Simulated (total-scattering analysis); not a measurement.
# Liquid Au: how large must the simulated box be?

The plot shows four simulated samples of liquid Au at 1620 K that differ in the number of atoms. The method: classical molecular dynamics, EAM universal-3 functions (Foiles, Baskes and Daw, Phys. Rev. B 33, 7983 (1986)). Each curve is an average over some 8 ps.

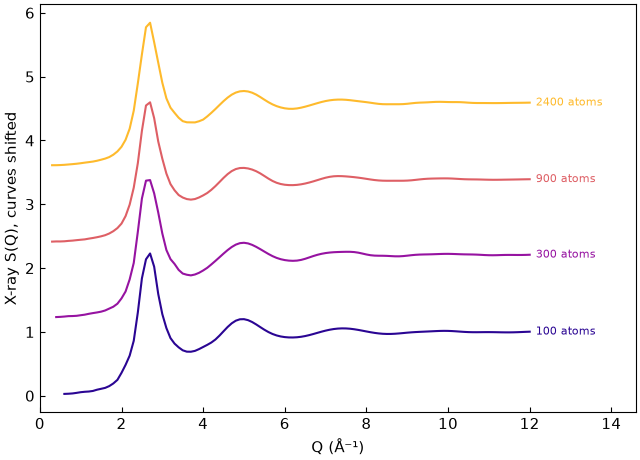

| number of atoms | density (g/cm³) | highest peak of S(Q) (Å⁻¹) | S there |
| --- | --- | --- | --- |
| 100 | 17.09 | 2.69 | 2.23 |
| 300 | 17.06 | 2.65 | 2.20 |
| 900 | 17.06 | 2.66 | 2.23 |
| 2400 | 17.06 | 2.66 | 2.29 |

A box of edge L only holds waves with Q of 2π/L and up: 0.51 Å⁻¹ for 100 atoms, 0.17 Å⁻¹ for 2400. So a larger box shows more of S(Q) at small Q.

Measured cost of this study's runs, whether or not they are used above (LAMMPS, Au), all on 1 thread of Arm Neoverse V1, shared host:

| run | atoms | wall time |
| --- | --- | --- |
| dynamics of 12065 steps in all | 100 | 1.2 s |
| dynamics of 12063 steps in all | 300 | 3.9 s |
| dynamics of 12060 steps in all | 900 | 12 s |
| dynamics of 12082 steps in all | 2400 | 31 s |
